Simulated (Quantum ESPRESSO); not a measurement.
# Electron bands of BiBrO

BiBrO (space group P4/nmm, No. 129); a = 3.916 Å and c = 8.077 Å. These bands were computed with PBEsol in Quantum ESPRESSO (a plane-wave cutoff of 1034 eV). Dots are the computed points. Zero is the top of the valence band.

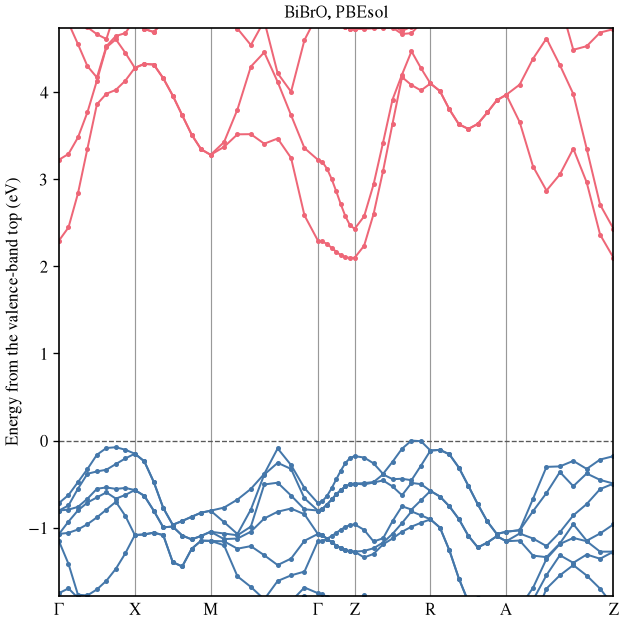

Along this path the valence-band top lies between R and Z (about 25 % of the way from R) and the conduction-band bottom at Z. The gap between them is 2.10 eV and indirect; the smallest vertical gap is 2.28 eV, at Z. Gaps from PBEsol tend to fall short of measured ones, often by a third or more. The run leaves out spin–orbit coupling, which for Bi splits and shifts bands noticeably.

Wall times in the study that this comes from, which may hold more runs than are used here (Quantum ESPRESSO's pw.x, PBEsol, BiBrO, 6 atoms, cutoff 76 Ry), all on 8 MPI ranks of Arm Neoverse V1, shared host:

| run | k-mesh | wall time |
| --- | --- | --- |
| SCF | 6×6×4 | 48 s |
| bands at fixed density | – | 25 s |

Each time is that of one step. Some steps read the files of earlier runs, which need not all be listed here.

[This study's Quantum ESPRESSO runs used version 7.5.]
